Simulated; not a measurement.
# Ga on the In site in In₂O₃: how the atoms around it move

Ga on the In site in In₂O₃, a crystal with space group R3̄c: neutral, in a supercell of 80 atoms. The atoms were relaxed with r²SCAN.

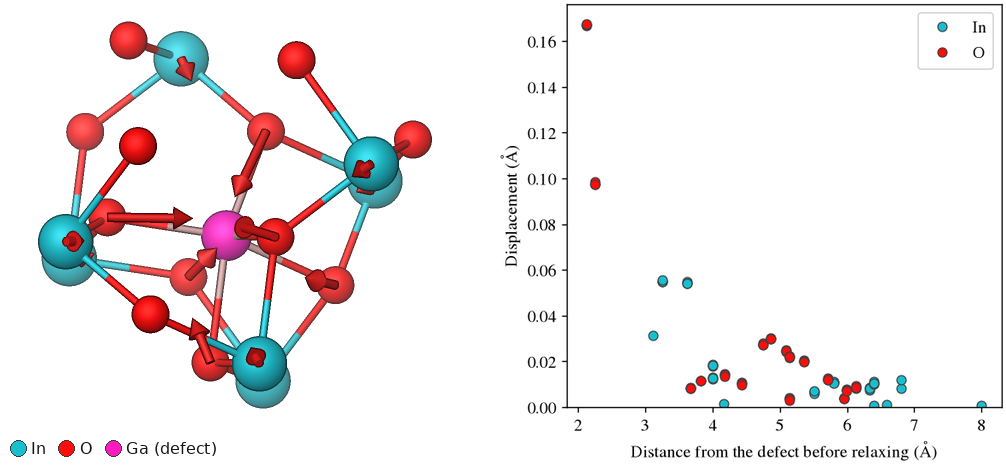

Left: the surroundings of the defect before relaxing, with arrows 9 times as long as the displacements. Right: how far each other atom moves.

The nearest neighbours of the Ga atom are six O. Their distance from it shrinks from 2.19 to 2.07 Å on average. The largest displacement of another atom is 0.17 Å; beyond 5.5 Å, half the shortest distance between a defect and its periodic image, no atom moves by more than 0.02 Å.

The run (relaxation of atoms, r2SCAN, In31GaO48, 80 atoms, k-mesh 1×1×1, cutoff 500 eV) took 2.5 min on 8 threads of Arm Neoverse V1, shared host.
